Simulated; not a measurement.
# Y_Ca (−1) in a 54-atom cell of CaO (Fm-3m), part 2 of 2

Wanted: the geometry of Y_Ca at charge −1 in CaO (Fm-3m), and the states that it brings. We take a cell of 54 host atoms with 1 Ca taken out and 1 Y put in.

Plane-wave PAW DFT, r2SCAN; relaxation and single points of a defect supercell at fixed charge in a uniform background.

So far: The starting structure; Relaxing the atoms, r2SCAN.

### 3. Single point on the relaxed structure

Level of this step: plane-wave PAW DFT, r2SCAN; single point of a charged defect supercell on the structure relaxed with r2SCAN; PAW set soft_1.

Defect states can disperse in a cell of this size, so the energy is taken again at a 2×2×2 shifted mesh, on the relaxed structure. This run also reports how far each state near the gap is spread, and the spin density at the nuclei.

The sampling is now a 2×2×2 shifted mesh.

The input, qm1_M2.point/input.yaml:

```yaml
crystal:
  checkpoint: "../qm1_M2.relax.run"
  host: checkpoint
total_charge: -1
basis:
  ecutwfc: 500
  xc_grid: 2
hamiltonian:
  xc: r2scan
  pseudopotentials: { kind: paw, paw: { folder: soft_1 } }
kpoints:
  mp_grid: { grid: [2, 2, 2], shift: [0.5, 0.5, 0.5] }
magnetization:
  spin_polarized: true
  initial_magnetization: 2
  spin_locking: { lock_magnetization: hard }
scf:
  occupations: { method: fermi_dirac, width: 0.01 }
  max_iter: 100
output:
  forces: true
  eigenvalues: true
  charged_corrections:
    epsilon: 3.85
    static_epsilon: 16.67
    defect_position: [0.666667, 0.666667, 0.333333]
  eigenstates: { localisation: true }
  populations: true
  efg: {}
  band_densities: [{ bands: [v1, v1] }, { bands: [c1, c1] }]
  write_density: true
  write_potential: true
  volumetric_format: npy
checkpoint:
  read: "../qm1_M2.relax.run"
  write: "../qm1_M2.point.run"
  compress: false
  write_wavefunctions: false
  write_every: 100000
```

Launch:

```sh
> dft run input.yaml --threads 4 --pin off --max-ram 7536MiB --backend cpu --events-out ev --progress --plain --runs-dir out
```

Numbers of over 12 decimals in the logs are rounded to 6 here.

Output:

```text
[...]
crystal.checkpoint: the structure is that of <dir>, a `relax` run, at its step 7: its result, under r2scan at a charge of -1 e; 54 atoms read, 0 with a starting moment; crystal.structure_sha256 for this input is
Y: output.efg is read without spin–orbit coupling, which moves field gradients at and beside such atoms by some per cent and up to a factor of two; PAW files take it under magnetization.noncollinear and magnetization.spin_orbit
[...]
Crystal: 54 atoms, lattice volume = 744.345 Å³
Basis set: ecut = 500 eV, 18883 PW (Γ), exchange–correlation on 150×150×150 points (8 copies of the dense FFT grid, shifted against one another)
Bands: 272, of which v1, the nominal top of the filled ones, is band 217 counted from 1 (216 counted from 0)
Symmetry: 1 space group operations
[...]
k-points: 4 of 8 (time reversal used)
[...]
Stability of the state it starts from, as read at its close in the collinear treatment: not read, because the mixer in use, unlike msr1, does not test its closes by its own steps (another_mixer); its run was given moments
Starting moments: Σ|m| = 2 μB on 54 of 54 sites; this step starts from the density that it was given
[...]
SCF iter  11: F=-66665.722815 eV  HF=-66665.722815 eV  |F-HF|=1.83e-9  |Δ(HF+E_count)|=   3.41e-9  Δρ=5.68e-7 (↑5.68e-7 ↓5.62e-7)  dr2=4.25e-9  dr2_τ=1.67e-10  dr2_m=3.88e-11  M=2.000 μB ∫|m|=2.167 μB  ethr=4.57e-12  ⟨swp⟩=6.0  Hψ=9824  notcnv=0
SCF 1 converged in 11 iterations: F = -66665.722815 eV  dr2 = 4.25e-9
[...]
this state was not tested for a lower state beside it, because the mixer in use, unlike msr1, does not test its closes by its own steps (another_mixer; see scf.mixing.algorithm and scf.lower_state_search)
SCF converged after 11 iterations
Magnetization: 2.0000 μB (218.0000 up, 216.0000 down)
Absolute magnetization: 2.1695 μB (∫|ρ↑−ρ↓|, with the PAW one-centre terms)
[...]
Per-site moments (μB) at R_I (Å): [(0.025881, 0.986883), (0.000132987, 0.986849), (0.020025, 0.988053), [... 51 left out ...]
Free energy (F): -66665.722815 eV
[...]
Internal energy: -66665.717229 eV  (E = F + TS)
E sigma→0 (E₀):  -66665.720022 eV
Entropy (-TS):   -0.005586 eV (-0.103 meV/atom)
Fermi energy:    12.219398 (↑ 12.504686, ↓ 9.677588) eV
[...]
--- Forces (eV/Å), atoms counted from 1 ---
  atom   1  Ca    -0.02290426    -0.02297021    -0.02438014
  atom   2  O     -0.00353512     0.00248219    -0.00001067
  [... 18 atoms left out ...]
  atom  21  Ca     0.01007270    -0.00274298    -0.00645305
  [... 6 atoms left out ...]
  atom  28  O      0.01873069     0.02923755    -0.04840853
  [... 3 atoms left out ...]
  atom  32  O      0.03714876    -0.03646368     0.03077360
  [... 1 atom left out ...]
  atom  34  O      0.04321614    -0.03618943    -0.01994517
  atom  35  Ca    -0.00153622     0.00559815    -0.00265550
  [... 1 atom left out ...]
  atom  37  Ca    -0.01261758     0.00134843     0.01021921
  [... 6 atoms left out ...]
  atom  44  O     -0.04486564     0.03641024     0.01979629
  [... 1 atom left out ...]
  atom  46  O     -0.03887862     0.03688678    -0.03099844
  [... 3 atoms left out ...]
  atom  50  O     -0.01852553    -0.02922743     0.04831840
  atom  51  Y     -0.00097678    -0.00024887     0.00025876
  [... 3 atoms left out ...]
  max |Σ_I F_I| component: 2.25e-2 eV/Å
--- PAW observables at the nuclei: V_zz in 10²¹ V/m², potentials from the cell's mean, atoms counted from 1 ---
  [... 40 lines on atoms farther from the defect left out ...]
  atom  21  Ca V_zz =    +0.384660   η = 0.6865   by run symmetry: allowed
            electrostatic potential = -2216.939841 V   contact ρ = 41613.715930 e/Å³   contact ρ_s (e/Å³): all electrons -0.067863, valence -0.021308
  [... 12 lines on atoms farther from the defect left out ...]
  atom  28  O  V_zz =    +0.164789   η = 0.2124   by run symmetry: allowed
[...]
atom  32  O  V_zz =    +0.188517   η = 0.1165   by run symmetry: allowed
[...]
atom  34  O  V_zz =    +0.172872   η = 0.1745   by run symmetry: allowed
[...]
atom  35  Ca V_zz =    +0.381263   η = 0.6176   by run symmetry: allowed
[...]
atom  37  Ca V_zz =    +0.382528   η = 0.6517   by run symmetry: allowed
[...]
atom  44  O  V_zz =    +0.174438   η = 0.1713   by run symmetry: allowed
[...]
atom  46  O  V_zz =    +0.188163   η = 0.1122   by run symmetry: allowed
[...]
atom  50  O  V_zz =    +0.165298   η = 0.2098   by run symmetry: allowed
[...]
atom  51  Y  V_zz =    -0.148699   η = 0.9191   by run symmetry: allowed
[...]
--- Charged-cell corrections in eV (Makov–Payne, q = -1.000 e, ε = 3.850 of the electrons, 16.670 with the ions) ---
[...]
E_corr1          = +0.595995  (monopole, q²α_M/2εL)
  F Makov-Payne    = n/a  (the rows are of the electrons' constant alone; dft place-levels tells what screens the charge)
[...]
--- Band table (eV; the first three rows and the last of 8) ---
[...]
[... further k-points left out ...]
--- Löwdin populations: 54 sites ---
  site symbol       q [e]    m [muB]
     0     Ca      8.3351     0.0017
     1      O      7.3671    -0.0022
  [... 18 atoms left out ...]
    20     Ca      8.3257     0.0036
  [... 6 atoms left out ...]
    27      O      7.2124    -0.0031
  [... 3 atoms left out ...]
    31      O      7.2135    -0.0031
  [... 1 atom left out ...]
    33      O      7.2128    -0.0031
    34     Ca      8.3256     0.0035
  [... 1 atom left out ...]
    36     Ca      8.3257     0.0035
  [... 6 atoms left out ...]
    43      O      7.2128    -0.0031
  [... 1 atom left out ...]
    45      O      7.2135    -0.0031
  [... 3 atoms left out ...]
    49      O      7.2124    -0.0031
    50      Y     10.2942     0.3406
  [... 3 atoms left out ...]
  spilling = 0.021032 (of n_electrons = 434.000000)
--- Band densities, each state counted as filled ---
  window                                       electrons  max residual (eV)  cut levels
  bands: [v1, v1]                    1.000000 + 1.000000             1.5e-4           1
  bands: [c1, c1]                    1.000000 + 1.000000             1.4e-4           1
```

It took 5.1 min on 4 threads of Arm Neoverse V1, shared host; peak memory 5.4 GiB.

Under r2SCAN at a 2×2×2 shifted mesh the largest force component on this structure is 0.10 eV/Å.

From eigenstates.tsv, first k-point; energies on the run's zero. The participation number counts the atoms that a state is spread over, of 54; bands count from 0.

```tsv
spin	band	energy (eV)	occupation	participation	largest share on	share
down	210	7.137	1.00	20.2	O30	0.07
down	211	7.149	1.00	17.4	O26	0.12
down	212	7.150	1.00	17.3	O26	0.12
down	213	7.276	1.00	25.4	O26	0.06
down	214	7.419	1.00	26.2	O26	0.06
down	215	7.419	1.00	26.2	O26	0.06
down	216	12.172	0.00	42.4	Y51	0.06
down	217	12.173	0.00	42.2	Y51	0.06
down	218	12.195	0.00	42.4	Y51	0.07
down	219	12.678	0.00	44.4	Y51	0.04
down	220	12.687	0.00	44.1	Y51	0.04
up	213	7.273	1.00	25.3	O26	0.06
up	214	7.419	1.00	26.2	O26	0.06
up	215	7.419	1.00	26.2	O26	0.06
up	216	12.047	1.00	38.7	Y51	0.08
up	217	12.048	1.00	38.4	Y51	0.08
up	218	12.096	1.00	40.2	Y51	0.08
up	219	12.588	0.00	43.4	Y51	0.04
up	220	12.590	0.00	43.0	Y51	0.04
up	221	12.595	0.00	44.0	Y51	0.04
up	222	13.159	0.00	43.9	Y51	0.05
up	223	13.161	0.00	43.9	Y51	0.05
```

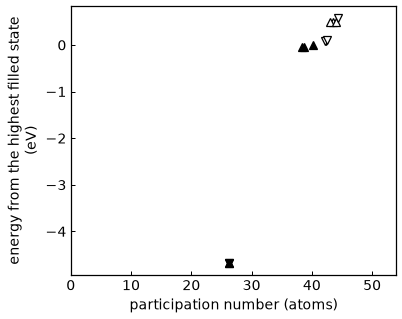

States next to the filling edge at the first k-point: energy against spread. Filled marks are occupied, open marks empty; triangles up and down are the spins.

Löwdin populations of the atoms near the centre, and their excess over far atoms of the same element, which can also hold differences between inequivalent host sites (the log counts sites from 0):

```tsv
atom	distance from the centre (Å)	electrons	excess
Y51	0.00	10.294	-
O34	2.34	7.213	-0.154
O50	2.34	7.212	-0.155
O28	2.34	7.212	-0.155
O44	2.34	7.213	-0.154
O32	2.34	7.214	-0.154
O46	2.34	7.214	-0.154
Ca21	3.40	8.326	-0.010
```

The largest moments in the atoms' spheres: Y51 0.09, Ca53 0.03, Ca49 0.03, Ca15 0.03, Ca33 0.03, Ca39 0.03 μB.

Isotropic hyperfine couplings from the contact spin densities (Fermi contact term with core polarisation, no dipolar part), the largest:

```tsv
atom	isotope	distance from the centre (Å)	contact spin density (e/Å³)	A (MHz)
Y51	89Y	0.00	-0.647	10.5
Ca49	43Ca	3.41	-0.0694	1.5
Ca53	43Ca	3.41	-0.0694	1.5
Ca15	43Ca	3.41	-0.0693	1.5
Ca33	43Ca	3.41	-0.0693	1.5
Ca39	43Ca	3.41	-0.0691	1.5
Ca45	43Ca	3.41	-0.0691	1.5
Ca9	43Ca	3.40	-0.0678	1.5
Ca21	43Ca	3.40	-0.0679	1.5
Ca37	43Ca	3.40	-0.0675	1.5
```

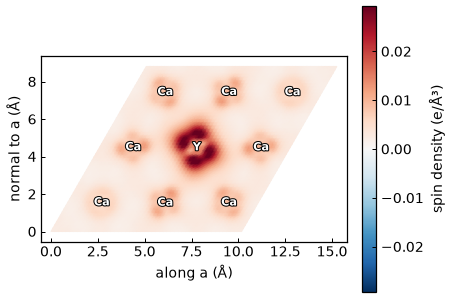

Spin density in the ac plane at fractional y = 0.667, through the centre, with atoms of Ca and Y within 0.45 Å of it.

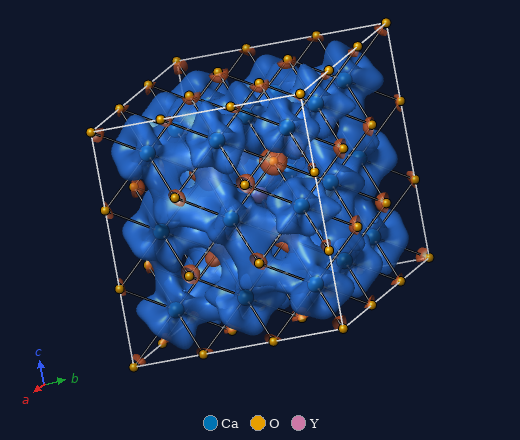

Surfaces of spin density = ±0.0038 e/Å³, which hold about 50 % of the integral of its size. The two colours are the two signs. Bonds to atoms that aren't drawn are left out.

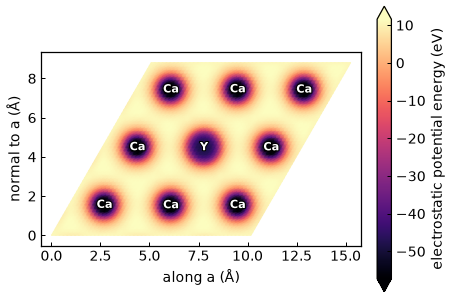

Electrostatic potential energy in the ac plane at fractional y = 0.667, through the centre, with atoms of Ca and Y within 0.45 Å of it. With pseudopotentials it is smooth inside the atoms' cores, unlike the true potential.

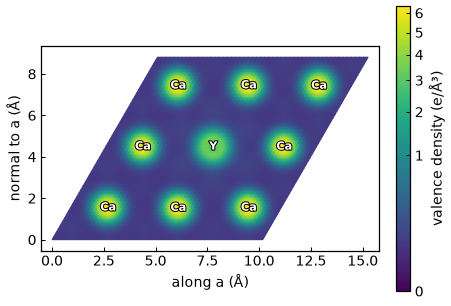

Valence density in the ac plane at fractional y = 0.667, through the centre, with atoms of Ca and Y within 0.45 Å of it. It is the smooth field of the valence electrons, not physical close to the nuclei. The colour scale is stretched toward low values.

From the caveats of place-levels on the r2SCAN run of this state at a 2×2×2 shifted mesh, each cut to its opening words:

- charge −1 (2 μB): it parts from the run at its places by a charge that spreads by about 2.6 Å along one vector (1.4 Å or more is wide), by its potential at epsilon 3.85, taken [...]
- charge −1 (2 μB): its alignment with the host at atomic sites is doubtful: the cell is too small to show whether the defect's potential has decayed: take a larger one
- charge −1 (2 μB): its moments are held at its close (magnetization.spin_locking), by a field of 0.282 eV a Bohr magneton, and its energy and levels are of the state that this [...]
- charge −1 (2 μB): flagged: stability check not made

### 4. Summary of results

| Quantity | Value |
| --- | --- |
| charge | −1 |
| total moment | 2.00 μB, locked in the input |
| energy over the lowest state of this charge, uncorrected | 0.32 eV |
| energy gained in the first finished relaxation of this state as set up | 0.57 eV, from the randomly displaced start |
| largest displacement from the ideal sites | 0.06 Å |
| neighbours of Y51 | O 2.34, O 2.34, O 2.34, O 2.34, O 2.34, O 2.34 Å |
| move of Y51 off its site | 0.00 Å |
| states at the filling edge | filled in part |

What this shows: At charge −1 the cell relaxes by 0.57 eV from its start (a figure that depends in part on that start) in its first finished relaxation; after the last one (r2SCAN) atoms stand up to 0.06 Å from the ideal sites. place-levels (r2SCAN) holds charge −1 at 0 μB (lowest) and 2 μB (0.34 eV over the lowest), and puts (0/−1) at 4.26 eV (with band filling) above the valence top, with a gap of 4.20 eV. Another run of this charge, with another spin or start, lies 0.32 eV lower under r2SCAN at a 2×2×2 shifted mesh, so this is not the ground state. The energy fell by 0.574 eV from the randomly displaced start; against the sites as typed, O28 ends farthest off, by 0.06 Å. Under r2SCAN at a 2×2×2 shifted mesh, some levels at the filling edge are filled in part, under a smearing of 0.01 eV. Under r2SCAN the spin or a carrier reads as spread out; as far as it is, those hyperfine couplings shrink as the cell grows and aren't those of a centre alone. Keep in mind: r2SCAN makes the gap too small and tends to spread out bound carriers.

[Logs are printed without paths, hosts, clocks, repeated set-up lines and the standing remarks that a program may print on its own settings, such as how far it seeks lower states.]

[Hosts, paths, dates, database ids (printed as entryN), source tags and the programs' standing remarks are cut or masked in the printed files.]

[A defect's name tells the site on which it was built; relaxed atoms can leave that site.]

[For some hosts the program warned that the k-mesh of the response run may be too coarse for force constants and the static dielectric constant; such warnings are not shown here.]
